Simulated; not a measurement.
# Density of states of TiTe₂ by PBE, PBEsol and r²SCAN

TiTe₂, trigonal, space group P3̄m1 (No. 164), with a = 3.777 Å and c = 6.498 Å. The same cell was run with PBE, PBEsol and r²SCAN. Each set counts from its own Fermi level. Curves are smoothed (Gaussian, σ = 0.1 eV).

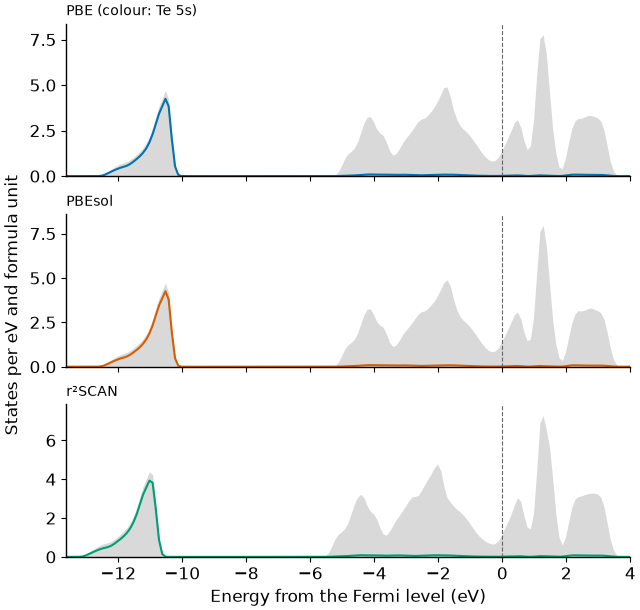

Means are taken over the group of filled bands that holds most of a shell.

| level | states at the Fermi level (per eV and formula unit) | mean energy of filled Te 5s (eV) | mean energy of filled Te 5p (eV) |
| --- | --- | --- | --- |
| PBE | 1.4 | −10.87 | −2.62 |
| PBEsol | 1.5 | −10.88 | −2.62 |
| r²SCAN | 1.2 | −11.38 | −2.84 |

Counted from the Fermi level, the filled Te 5s states lie at −10.87 eV on average with PBE and at −11.38 eV with r²SCAN.

Spin–orbit coupling is left out; with Te it would split and shift some states. Counted by oxidation states this would be a semiconductor, so the functionals may have closed its gap.

Values given without a source come from calculations.

What the underlying runs cost (SCF, bands and DOS, TiTe2, 3 atoms, k-mesh 12×12×4, dense mesh 18×18×8), all on 2 threads of Intel Xeon Platinum 8259CL at 2.50GHz (Skylake/Cascade Lake), shared host:

| level | cutoff | wall time |
| --- | --- | --- |
| PBE | 420 eV | 20 s |
| PBEsol | 420 eV | 17 s |
| r2SCAN | 500 eV | 30 s |
